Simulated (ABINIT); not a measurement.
# Ag3SI (Pm-3m): a self-consistent loop beyond G0W0, cycle by cycle

Wanted: G0W0 and self-consistent gaps of Ag3SI (Pm-3m), with the cost of the cycles.

Calculated with ABINIT 10.8.3; PBEsol and many-body steps on it, plane waves.

## Step 1: Set-up

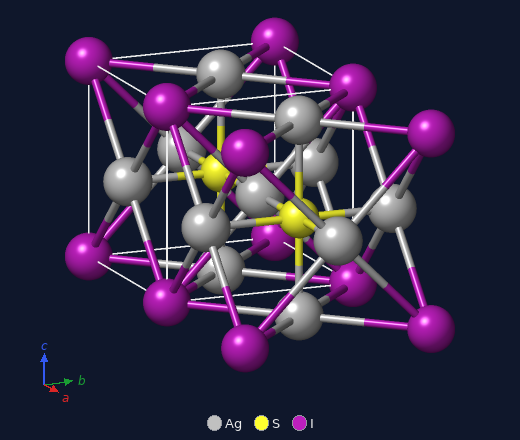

Start, viewed slightly off an axis; silver light grey, sulfur yellow, iodine pink. 2×1×1 cells are drawn. Some periodic images of atoms are drawn too.

The cell and positions come from the Crystallography Open Database and are kept as given unless a step says otherwise. Spin-orbit coupling is left out unless a step names it.

## Step 2: Empty states on the mesh, 2×2×2 mesh, 122 bands

This step: ABINIT 10.8.3; DFT, PBEsol, plane waves, norm-conserving pseudopotentials.

The sums over transitions need many empty states on a uniform mesh; this step solves for them.

run.abi

```
acell 3*1.0 Angstrom
rprim 
  4.890000000000 0.000000000000 0.000000000000
  0.000000000000 4.890000000000 0.000000000000
  0.000000000000 0.000000000000 4.890000000000
ntypat 3
znucl 47 16 53
natom 5
typat 1 1 1 2 3
xred 
  0.500000000000 0.500000000000 0.000000000000
  0.000000000000 0.500000000000 0.500000000000
  0.500000000000 0.000000000000 0.500000000000
  0.500000000000 0.500000000000 0.500000000000
  0.000000000000 0.000000000000 0.000000000000
pp_dirpath "pseudos"
pseudos "Ag.upf, S.upf, I.upf"
ecut 37
ngkpt 2 2 2
nshiftk 1
shiftk 0 0 0
kptopt 1
chksymbreak 0
iscf -2
irdden 1
istwfk *1
nband 122
nbdbuf 10
tolwfr 1e-09
nstep 60
prtvol 0
indata_prefix "in"
outdata_prefix "out"
tmpdata_prefix "tmp"
```

Run with:

```console
OMP_NUM_THREADS=1 mpirun -n 4 abinit run.abi > log
```

Numbers of over 12 decimals in the logs are rounded to 6 here.

What it wrote:

```text
.Version 10.8.3 of ABINIT. v10.8.2 released Aug 2026.

 Symmetries : space group Pm -3 m (#221); Bravais cP (primitive cubic)
[... echo of the input left out ...]
== DATASET  1 ==================================================================
-   mpi_nproc: 4, omp_nthreads: 1 (-1 if OMP is not activated)

--- !DatasetInfo
iteration_state: {dtset: 1, }
dimensions: {natom: 5, nkpt: 4, mband: 122, nsppol: 1, nspinor: 1, nspden: 1, mpw: 8480, }
cutoff_energies: {ecut:  37.0, pawecutdg:  -1.0, }
[...]
1.51850    1.52169    1.52169    1.52169    1.55775    1.55775    1.55775    1.67168
   1.67168    1.67168    1.67940    1.67940    1.67940    1.77004    1.79563    1.79614
   1.82591    1.82621
 prteigrs : prtvol=0 or 1, do not print more k-points.

== END DATASET(S) ==============================================================
================================================================================

 -outvars: echo values of variables after computation  --------
            nband         122
             nkpt           4
          spgroup         221
 [... the other variables as echoed above ...]

 Calculation completed.
```

The job ended after 38 s (4 MPI ranks of Arm Neoverse V2, shared host; peak memory 0.41 GiB; 2.5 min of CPU time).

Numbers from this step:

| Quantity | Value |
| --- | --- |
| gap | 0.6743 eV |
| k of the valence top | 0.5, 0.5, 0 |
| k of the conduction bottom | 0, 0, 0 |
| least direct gap | 0.9045 eV |
| k points computed | 4 |
| lowest point of the top converged band, above the valence top | 37.00 eV |

On this mesh the gap is 0.674 eV.

The density comes from a self-consistent run that is not shown.

## Step 3: Screening, 2×2×2 mesh, 112 bands, screening to 106.1 eV

The RPA dielectric matrix is built and inverted for each q.

This step: RPA screening on PBEsol, plane waves, norm-conserving pseudopotentials.

Edit run.abi of step 2 so:

```diff
@@ -23,10 +23,11 @@
 chksymbreak 0
-iscf -2
-irdden 1
 istwfk *1
-nband 122
-nbdbuf 10
-tolwfr 1e-09
-nstep 60
-prtvol 0
+occopt 1
+irdwfk 1
+optdriver 3
+nband 112
+ecuteps 3.9
+inclvkb 2
+awtr 1
+symchi 1
 indata_prefix "in"
```

What it wrote:

```text
.Version 10.8.3 of ABINIT. v10.8.2 released Aug 2026.

 Symmetries : space group Pm -3 m (#221); Bravais cP (primitive cubic)
[... echo of the input left out ...]
== DATASET  1 ==================================================================
-   mpi_nproc: 4, omp_nthreads: 1 (-1 if OMP is not activated)

--- !DatasetInfo
iteration_state: {dtset: 1, }
dimensions: {natom: 5, nkpt: 4, mband: 112, nsppol: 1, nspinor: 1, nspden: 1, mpw: 8480, }
cutoff_energies: {ecut:  37.0, pawecutdg:  -1.0, }
electrons: {nelect:   7.00000000E+01, charge:   0.00000000E+00, occopt:   1.00000000E+00, tsmear:   1.00000000E-02, }

 SCREENING: Calculation of the susceptibility and dielectric matrices

 Based on a program developped by R.W. Godby, V. Olevano, G. Onida, and L. Reining.
 Incorporated in ABINIT by V. Olevano, G.-M. Rignanese, and M. Torrent.
.Using double precision arithmetic ; gwpc =  8

[... cell and pseudopotentials left out ...]
--------------------------------------------------------------------------------

 ==== K-mesh for the wavefunctions ====
 Number of points in the irreducible wedge :     4
[... list of points left out ...]
 Together with 48 symmetry operations and time-reversal symmetry
 yields     8 points in the full Brillouin Zone.

 ==== Q-mesh for the screening function ====
 Number of points in the irreducible wedge :     4
[... list of points left out ...]
 Together with 48 symmetry operations and time-reversal symmetry
 yields     8 points in the full Brillouin Zone.

 setmesh: FFT mesh size selected  =    36x   36x   36
          total number of points  =        46656

 vcoul_init : cutoff-mode = AUXILIARY_FUNCTION
 q-points for optical limit:   1
     1)      0.000010    0.000020    0.000030

- screening: taking advantage of time-reversal symmetry
- Maximum band index for partially occupied states nbvw = 35
- Remaining bands to be divided among processors   nbcw = 77
- Number of bands treated by each node ~19

 Number of electrons calculated from density =   70.0000; Expected =   70.0000
 average of density, n =  0.088710
 r_s =    1.3910
 omega_plasma =   28.7305 [eV]

 calculating chi0 at frequencies [eV] :
  1    0.000000E+00    0.000000E+00
  2    0.000000E+00    2.873049E+01

--------------------------------------------------------------------------------
  q-point number  1        q = ( 0.000000, 0.000000, 0.000000) [r.l.u.]
--------------------------------------------------------------------------------
[... chi0 elements left out ...]
 For q-point:  0.000010 0.000020 0.000030
  dielectric constant =  22.4929
  dielectric constant without local fields =  24.0680

  Average fulfillment of the sum rule on Im[epsilon] for q-point    1 :     39.21  [%]
[... wings left out ...]
  q-point number  2        q = ( 0.500000, 0.000000, 0.000000) [r.l.u.]
--------------------------------------------------------------------------------
[... chi0 elements left out ...]
  Average fulfillment of the sum rule on Im[epsilon] for q-point    2 :     46.19  [%]

 [... 2 further q-points ...]
```

It took 29 s on 4 MPI ranks; peak memory 1.3 GiB; 2 min of CPU time.

Numbers from this step:

* ε∞ with local fields, on this mesh, along the program's q direction: 22.49
* the same without local fields: 24.07
* plasma frequency: 28.73 eV
* plane waves in the screening matrix: 257

Local fields lower ε∞ by 7 %. On a Γ-centred mesh this coarse the value itself is usually too large, while a short band sum pulls it down.

## Step 4: G0W0

The self-energy is evaluated for the states that the input lists, and the levels follow from it, in one-shot runs by the linearised quasiparticle equation.

This step: G0W0 on PBEsol, plane waves, norm-conserving pseudopotentials.

Edit run.abi of step 3 so:

```diff
@@ -26,8 +26,17 @@
 irdwfk 1
-optdriver 3
+optdriver 4
 nband 112
+gwcalctyp 0
+ecutsigx 37
+symsigma 1
+nkptgw 2
+kptgw 
+  0.5000000000 0.5000000000 0.0000000000
+  0.0000000000 0.0000000000 0.0000000000
+bdgw 
+  34 37
+  33 38
 ecuteps 3.9
-inclvkb 2
-awtr 1
-symchi 1
+irdscr 1
+ppmodel 1
 indata_prefix "in"
```

What it wrote:

```text
.Version 10.8.3 of ABINIT. v10.8.2 released Aug 2026.

 Symmetries : space group Pm -3 m (#221); Bravais cP (primitive cubic)
[... echo of the input left out ...]
== DATASET  1 ==================================================================
-   mpi_nproc: 4, omp_nthreads: 1 (-1 if OMP is not activated)

--- !DatasetInfo
iteration_state: {dtset: 1, }
dimensions: {natom: 5, nkpt: 4, mband: 112, nsppol: 1, nspinor: 1, nspden: 1, mpw: 8480, }
cutoff_energies: {ecut:  37.0, pawecutdg:  -1.0, }
electrons: {nelect:   7.00000000E+01, charge:   0.00000000E+00, occopt:   1.00000000E+00, tsmear:   1.00000000E-02, }

 SIGMA: Calculation of the GW corrections

 Based on a program developped by R.W. Godby, V. Olevano, G. Onida, and L. Reining.
 Incorporated in ABINIT by V. Olevano, G.-M. Rignanese, and M. Torrent.
.Using double precision arithmetic ; gwpc =  8

[... cell and pseudopotentials left out ...]
--------------------------------------------------------------------------------

 ==== K-mesh for the wavefunctions ====
 Number of points in the irreducible wedge :     4
[... list of points left out ...]
 Together with 48 symmetry operations and time-reversal symmetry
 yields     8 points in the full Brillouin Zone.

 ==== Q-mesh for screening function ====
 Number of points in the irreducible wedge :     4
[... list of points left out ...]
 Together with 48 symmetry operations and time-reversal symmetry
 yields     8 points in the full Brillouin Zone.

 vcoul_init : cutoff-mode = AUXILIARY_FUNCTION
 q-points for optical limit:   1
     1)      0.000010    0.000020    0.000030
 setmesh: FFT mesh size selected  =    54x   54x   54
          total number of points  =       157464

 Number of electrons calculated from density =   70.0000; Expected =   70.0000
 average of density, n =  0.088710
 r_s =    1.3910
 omega_plasma =   28.7305 [eV]

 === KS Band Gaps ===
  >>>> For spin  1
   Minimum direct gap =   0.9045 [eV], located at k-point      :   0.5000  0.5000  0.0000
   Fundamental gap    =   0.6742 [eV], Top of valence bands at :   0.5000  0.5000  0.0000
                                       Bottom of conduction at :   0.0000  0.0000  0.0000
 SIGMA fundamental parameters:
 PLASMON POLE MODEL  1
 number of plane-waves for SigmaX                 8409
 number of plane-waves for SigmaC and W            257
 number of plane-waves for wavefunctions          8409
 number of bands                                   112
 number of independent spin polarizations            1
 number of spinorial components                      1
 number of k-points in IBZ                           4
 number of q-points in IBZ                           4
 number of symmetry operations                      48
 number of k-points in BZ                            8
 number of q-points in BZ                            8
 number of frequencies for dSigma/dE                 9
 frequency step for dSigma/dE [eV]                0.25
 number of omega for Sigma on real axis              0
 max omega for Sigma on real axis  [eV]           0.00
 zcut for avoiding poles [eV]                     0.10

 EPSILON^-1 parameters (SCR file):
 dimension of the eps^-1 matrix on file            257
 dimension of the eps^-1 matrix used               257
 number of plane-waves for wavefunctions          8409
 number of bands                                   112
 number of q-points in IBZ                           4
 number of frequencies                               2
 number of real frequencies                          1
 number of imag frequencies                          1

 matrix elements of self-energy operator (all in [eV])

 Perturbative Calculation

--- !SelfEnergy_ee
iteration_state: {dtset: 1, }
kpoint     : [   0.500,    0.500,    0.000, ]
spin       : 1
KS_gap     :    0.904
QP_gap     :    1.598
Delta_QP_KS:    0.694
data: !SigmaeeData |
     Band     E0 <VxcDFT>   SigX SigC(E0)      Z dSigC/dE  Sig(E)    E-E0       E
       34   5.745 -17.398 -20.387   3.078   0.791  -0.264 -17.327   0.071   5.816
       35   5.745 -17.398 -20.387   3.078   0.791  -0.264 -17.327   0.071   5.816
       36   6.650 -11.398  -6.791  -3.663   0.810  -0.235 -10.634   0.765   7.414
       37   7.605  -9.347  -5.307  -3.489   0.818  -0.222  -8.896   0.451   8.056

--- !SelfEnergy_ee
iteration_state: {dtset: 1, }
kpoint     : [   0.000,    0.000,    0.000, ]
spin       : 1
KS_gap     :    2.364
QP_gap     :    3.281
Delta_QP_KS:    0.917
data: !SigmaeeData |
     Band     E0 <VxcDFT>   SigX SigC(E0)      Z dSigC/dE  Sig(E)    E-E0       E
       33   4.056 -11.567 -14.342   2.592   0.791  -0.264 -11.712  -0.145   3.911
       34   4.056 -11.567 -14.342   2.592   0.791  -0.264 -11.712  -0.145   3.911
       35   4.056 -11.567 -14.342   2.592   0.791  -0.264 -11.712  -0.145   3.911
       36   6.419 -15.054 -11.264  -2.825   0.800  -0.249 -14.281   0.773   7.192
       37   7.703 -12.962  -8.540  -3.437   0.809  -0.236 -12.165   0.797   8.500
       38   7.703 -12.962  -8.540  -3.437   0.809  -0.236 -12.165   0.797   8.500

== END DATASET(S) ==============================================================
================================================================================

 -outvars: echo values of variables after computation  --------
           etotal      0.0000000000E+00
            nband         112
             nkpt           4
          spgroup         221
 [... the other variables as echoed above ...]

 Calculation completed.
```

The job ended after 7.9 s (4 MPI ranks; peak memory 1.1 GiB; 31 s of CPU time).

This step gave:

- G0W0 gap on the points computed: 1.376 eV
- starting gap on the mesh: 0.6743 eV
- k of the valence top: 0.5, 0.5, 0
- k of the conduction bottom: 0, 0, 0
- Z at the valence top: 0.791
- Z at the conduction bottom: 0.8
- least direct G0W0 gap on the computed points: 1.598 eV

The gap on the mesh goes from 0.67 eV to 1.38 eV, a correction of +0.70 eV.

## Step 5: evGW0, cycle 1

This step: evGW0 on PBEsol, plane waves, norm-conserving pseudopotentials.

Edit run.abi of step 4 so:

```diff
@@ -28,12 +28,16 @@
 nband 112
-gwcalctyp 0
+gwcalctyp 10
 ecutsigx 37
 symsigma 1
-nkptgw 2
+nkptgw 4
 kptgw 
+  0.0000000000 0.0000000000 0.0000000000
+  0.5000000000 0.0000000000 0.0000000000
   0.5000000000 0.5000000000 0.0000000000
-  0.0000000000 0.0000000000 0.0000000000
+  0.5000000000 0.5000000000 0.5000000000
 bdgw 
-  34 37
-  33 38
+  15 47
+  15 47
+  15 47
+  15 47
 ecuteps 3.9
```

What it wrote:

```text
.Version 10.8.3 of ABINIT. v10.8.2 released Aug 2026.

 Symmetries : space group Pm -3 m (#221); Bravais cP (primitive cubic)
[... echo of the input left out ...]
== DATASET  1 ==================================================================
-   mpi_nproc: 4, omp_nthreads: 1 (-1 if OMP is not activated)

--- !DatasetInfo
iteration_state: {dtset: 1, }
dimensions: {natom: 5, nkpt: 4, mband: 112, nsppol: 1, nspinor: 1, nspden: 1, mpw: 8480, }
cutoff_energies: {ecut:  37.0, pawecutdg:  -1.0, }
electrons: {nelect:   7.00000000E+01, charge:   0.00000000E+00, occopt:   1.00000000E+00, tsmear:   1.00000000E-02, }

 SIGMA: Calculation of the GW corrections

 Based on a program developped by R.W. Godby, V. Olevano, G. Onida, and L. Reining.
 Incorporated in ABINIT by V. Olevano, G.-M. Rignanese, and M. Torrent.
.Using double precision arithmetic ; gwpc =  8

[... cell and pseudopotentials left out ...]
--------------------------------------------------------------------------------

 ==== K-mesh for the wavefunctions ====
 Number of points in the irreducible wedge :     4
[... list of points left out ...]
 Together with 48 symmetry operations and time-reversal symmetry
 yields     8 points in the full Brillouin Zone.

 ==== Q-mesh for screening function ====
 Number of points in the irreducible wedge :     4
[... list of points left out ...]
 Together with 48 symmetry operations and time-reversal symmetry
 yields     8 points in the full Brillouin Zone.

 vcoul_init : cutoff-mode = AUXILIARY_FUNCTION
 q-points for optical limit:   1
     1)      0.000010    0.000020    0.000030
 setmesh: FFT mesh size selected  =    54x   54x   54
          total number of points  =       157464

 Number of electrons calculated from density =   70.0000; Expected =   70.0000
[...]
--- !SelfEnergy_ee
iteration_state: {dtset: 1, }
kpoint     : [   0.500,    0.500,    0.000, ]
spin       : 1
KS_gap     :    0.904
QP_gap     :    1.598
Delta_QP_KS:    0.694
data: !SigmaeeData |
     Band     E_DFT   <VxcDFT>   E(N-1)  <Hhartree>   SigX  SigC[E(N-1)]    Z     dSigC/dE  Sig[E(N)]  DeltaE  E(N)_pert E(N)_diago
[...]
--- !SelfEnergy_ee
iteration_state: {dtset: 1, }
kpoint     : [   0.500,    0.500,    0.500, ]
spin       : 1
KS_gap     :    5.964
QP_gap     :    6.644
Delta_QP_KS:    0.680
data: !SigmaeeData |
     Band     E_DFT   <VxcDFT>   E(N-1)  <Hhartree>   SigX  SigC[E(N-1)]    Z     dSigC/dE  Sig[E(N)]  DeltaE  E(N)_pert E(N)_diago
[...]
46    16.685    -9.107    16.685    25.791    -3.397    -4.850     0.777    -0.286    -8.438     0.668    17.353    17.544
       47    16.685    -9.107    16.685    25.791    -3.397    -4.850     0.777    -0.286    -8.438     0.668    17.353    17.544

 New Fermi energy :        2.429074E-01 Ha ,    6.609848E+00 eV

 === QP Band Gaps ===
  >>>> For spin  1
   Minimum direct gap =   1.7590 [eV], located at k-point      :   0.5000  0.5000  0.0000
   Fundamental gap    =   1.5500 [eV], Top of valence bands at :   0.5000  0.5000  0.0000
                                       Bottom of conduction at :   0.0000  0.0000  0.0000

 writing QP data on file : out_QPS

 Convergence of QP corrections
 >>>>> For spin  1 <<<<<
.  kptgw no:  1; Maximum DeltaE = (  -0.027   0.000) for band index: 23
.  kptgw no:  2; Maximum DeltaE = (  -0.047   0.000) for band index: 30
.  kptgw no:  3; Maximum DeltaE = (  -0.278   0.000) for band index: 29
.  kptgw no:  4; Maximum DeltaE = (  -0.232  -0.000) for band index: 29

== END DATASET(S) ==============================================================
================================================================================

 -outvars: echo values of variables after computation  --------
           etotal      0.0000000000E+00
            nband         112
             nkpt           4
          spgroup         221
 [... the other variables as echoed above ...]

 Calculation completed.
```

It took 70 s on 4 MPI ranks; peak memory 2.5 GiB; 4.6 min of CPU time.

Numbers from this step:

```
quasiparticle gap on the mesh                         : 1.550 eV
gap of the density functional on the mesh             : 0.6743 eV
k of the valence top                                  : 0.5, 0.5, 0
k of the conduction bottom                            : 0, 0, 0
Z at the valence top                                  : 0.791
Z at the conduction bottom                            : 0.8
least direct quasiparticle gap on the computed points : 1.759 eV
```

Against G0W0 in ABINIT (2×2×2 mesh, 112 bands, screening to 106.1 eV, Godby-Needs plasmon pole), the gap moves by +0.174 eV. This first cycle still uses the starting levels; it takes the full correction, at all points of the mesh, and its linearised value is 1.376 eV.

## Step 6: evGW0, cycle 2

The corrected levels of the last cycle go back in.

Edit run.abi of step 5 so:

```diff
@@ -45,2 +45,3 @@
 ppmodel 1
+irdqps 1
 indata_prefix "in"
```

What it wrote:

```text
.Version 10.8.3 of ABINIT. v10.8.2 released Aug 2026.

 Symmetries : space group Pm -3 m (#221); Bravais cP (primitive cubic)
[... echo of the input left out ...]
== DATASET  1 ==================================================================
-   mpi_nproc: 4, omp_nthreads: 1 (-1 if OMP is not activated)

--- !DatasetInfo
iteration_state: {dtset: 1, }
dimensions: {natom: 5, nkpt: 4, mband: 112, nsppol: 1, nspinor: 1, nspden: 1, mpw: 8480, }
cutoff_energies: {ecut:  37.0, pawecutdg:  -1.0, }
[...]
.  kptgw no:  2; Maximum DeltaE = (  -0.055   0.000) for band index: 10
.  kptgw no:  3; Maximum DeltaE = (   0.007   0.000) for band index: 31
.  kptgw no:  4; Maximum DeltaE = (   0.044  -0.000) for band index: 29

== END DATASET(S) ==============================================================
================================================================================

 -outvars: echo values of variables after computation  --------
           etotal      0.0000000000E+00
            nband         112
             nkpt           4
          spgroup         221
 [... the other variables as echoed above ...]

 Calculation completed.
```

It took 68 s on 4 MPI ranks; peak memory 2.5 GiB.

This step gave:

| Quantity | Value |
| --- | --- |
| quasiparticle gap on the mesh | 1.468 eV |
| gap of the density functional on the mesh | 0.6743 eV |
| k of the valence top | 0.5, 0.5, 0 |
| k of the conduction bottom | 0, 0, 0 |
| least direct quasiparticle gap on the computed points | 1.694 eV |

Against the cycle before, the gap moves by −0.082 eV.

[end of part 1 of 3]

[Paths, hosts, dates, memory and timing lines, banners, echoed tables and standing remarks are left out of the program output.]

[Logs are printed without paths, hosts, clocks, repeated set-up lines and the standing remarks that a program may print on its own settings, such as how far it seeks lower states.]

[Runs of the session that timed out or met a known fault of the program may be left out.]

[Hosts, paths, dates, database ids (printed as entryN), source tags and the programs' standing remarks are cut or masked in the printed files.]

[G0W0 gaps are taken among the corrected bands and points alone; a level outside them can change the order at an edge.]

[Where the unnamed code stands beside ABINIT at settings called matched, ABINIT's density can come from a denser mesh and the files from another edition; pairs whose starting gaps differed by over 0.03 eV were left out, so agreement reads better than it is.]
